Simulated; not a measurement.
# HfCo₂: spin-wave dispersion

HfCo₂, cubic, space group Fd3̄m (No. 227), with a = 6.898 Å. Magnons computed with PBEsol, from exchange couplings between the atomic moments.

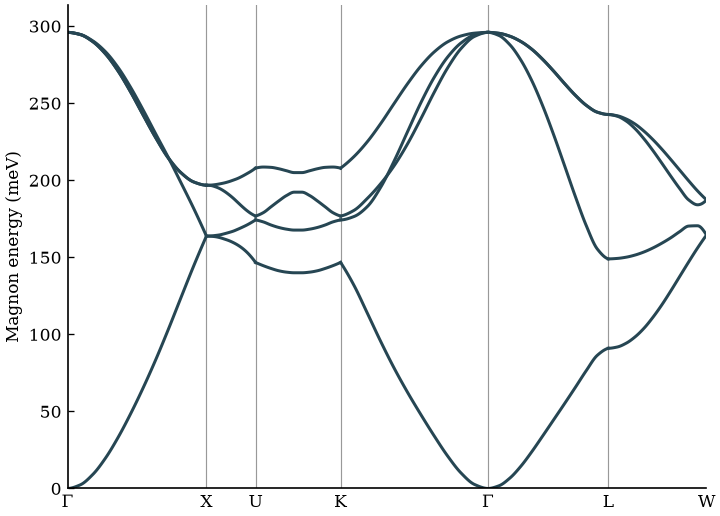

The order computed is ferromagnetic, with moments of 0.66 μB on Co. Of the magnetic orders that were compared for this material it has the lowest energy; the real crystal may still order differently. Four branches, one for each magnetic atom of the cell, reach up to 296.0 meV, at Γ. From Γ towards X the lowest branch starts as the square of the wavevector, as it should in a ferromagnet; the stiffness in that direction is about 340 meV Å². The calculation is adiabatic: no gap from magnetic anisotropy, and no damping, which in a metal can wash out the upper branches.

Cost of the run (SCF, exchange couplings and bands, from a saved state, PBEsol, spin-polarised, HfCo2, 6 atoms, k-mesh 10×10×10, cutoff 420 eV): 41 min of wall time on 4 threads of Arm Neoverse V1, shared host. The earlier runs whose files it reads are not counted.
